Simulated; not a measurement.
**Hf3N4: density, localisation and related maps**

Input file:

```
crystal:
  lattice:
    - [1.7431, 1.0063792541, 8.7317666667]
    - [-1.7431, 1.0063792541, 8.7317666667]
    - [0.0, -2.0127585086, 8.7317666666]
  atoms:
    - { symbol: Hf, position: [0.2222789518, 0.2222789518, 0.2222789518] }
    - { symbol: Hf, position: [0.7777210482, 0.7777210482, 0.7777210482] }
    - { symbol: Hf, position: [0.0, 0.0, 0.0] }
    - { symbol: "N", position: [0.6216788115, 0.6216788115, 0.6216788115] }
    - { symbol: "N", position: [0.8676081849, 0.8676081849, 0.8676081849] }
    - { symbol: "N", position: [0.1323918151, 0.1323918151, 0.1323918151] }
    - { symbol: "N", position: [0.3783211885, 0.3783211885, 0.3783211885] }
basis:
  ecutwfc: 520.0
kpoints:
  mp_grid: { grid: [9, 9, 9] }
hamiltonian:
  xc: pbesol
  pseudopotentials: { kind: paw, paw: { folder: soft_1 } }
scf:
  occupations: { method: gaussian, width: 0.05 }
output:
  forces: true
  stress: true
  eigenvalues: true
  write_density: true
  write_potential: true
  elf: true
  volumetric_format: npy
```

Run with:

```sh
dft run input.yaml --threads 2 --pin off --max-ram 4096MiB --backend cpu --events-out ev --progress --plain --runs-dir out
```

Below, planes, directions and counts refer to the conventional cell (a = 3.49 Å, b = 3.49 Å, c = 26.20 Å, α = 90.00°, β = 90.00°, γ = 120.00°).

Space group R-3m; a point of a scan over the structure, not its minimum; a structure from a database of computed crystals, not necessarily the ambient phase; not relaxed (largest force 0.9 eV/Å); computed pressure about −21 GPa in this cell; PAW files of the earlier set (soft_1).

Level of theory: DFT PBEsol, scalar-relativistic, plane waves, PAW.

The density is the valence pseudo-density of a PAW calculation; it isn't the true density close to the nuclei.

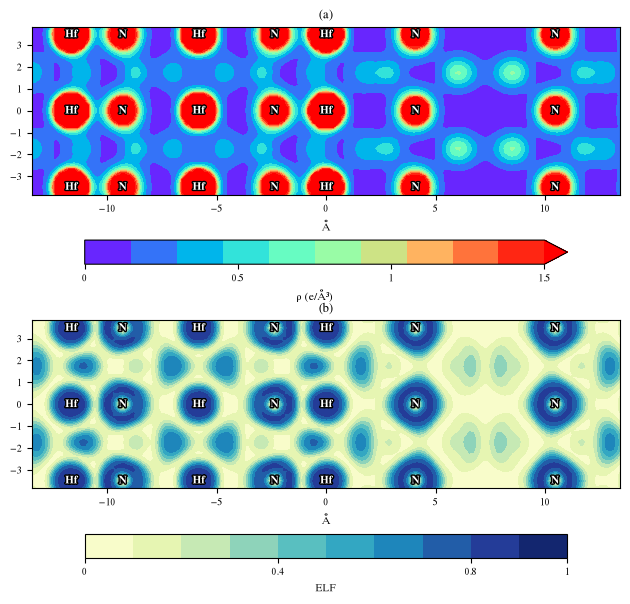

Figure 1. (a) valence electron density; (b) electron localisation function on the (11̄0) plane of the conventional cell.

What does the map show?

The plane passes through Hf and N nuclei.
Hf–N (2.35 Å): ρ at the midpoint is about 0.42 e/Å³; the ELF peaks at about 0.85 in the valence shell of N, 0.7 Å from its nucleus, and is about 0.20 at the midpoint (no localised pair shows between them).
Between the atoms the lowest density in this plane is 0.03 e/Å³.
The features right at Hf lie inside the PAW spheres, where the map follows smoothed inner orbitals and isn't to be read closely.

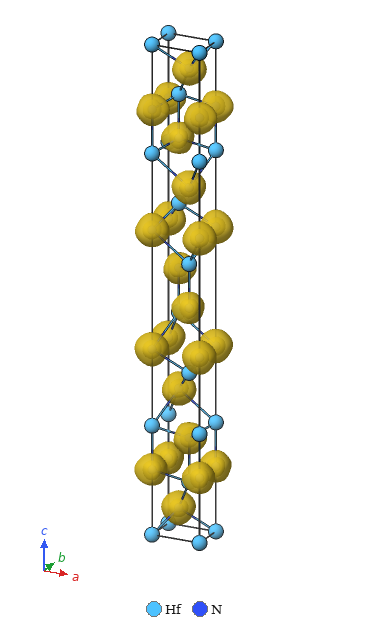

Figure 2. Isosurface of the electron localisation function at 0.75 (yellow), seen slightly off an axis. Core shells and regions of very low density are left out. Sticks mark near contacts.

Describe the localisation domains.

The surface consists of twelve regions wrapped around N (the valence shell of each), counted in one cell of 21 atoms. Any copies at cell faces, edges or corners count once. Along the contacts the grid gives the following. Hf–N (2.09 Å): the ELF peaks at about 0.85 in the valence shell of N, 0.6 Å from its nucleus, and is about 0.25 at the midpoint (no localised pair shows between them). Hf–N (2.33 Å): the ELF peaks at about 0.80 in the valence shell of N, 0.7 Å from its nucleus, and is about 0.20 at the midpoint: no shared electron pair shows on this line.

Does the calculation give a band gap?

It is gapped, with a Kohn–Sham gap of 0.91 eV on the k-point mesh (the band edges may lie off the mesh, which would make the gap smaller).

Timing: the PBEsol single point behind this (7 atoms in its input) took 57 s (wall time) on 2 threads of Arm Neoverse N1, with a peak memory of 0.7 GiB. The host was shared with other jobs. The program was a development build.
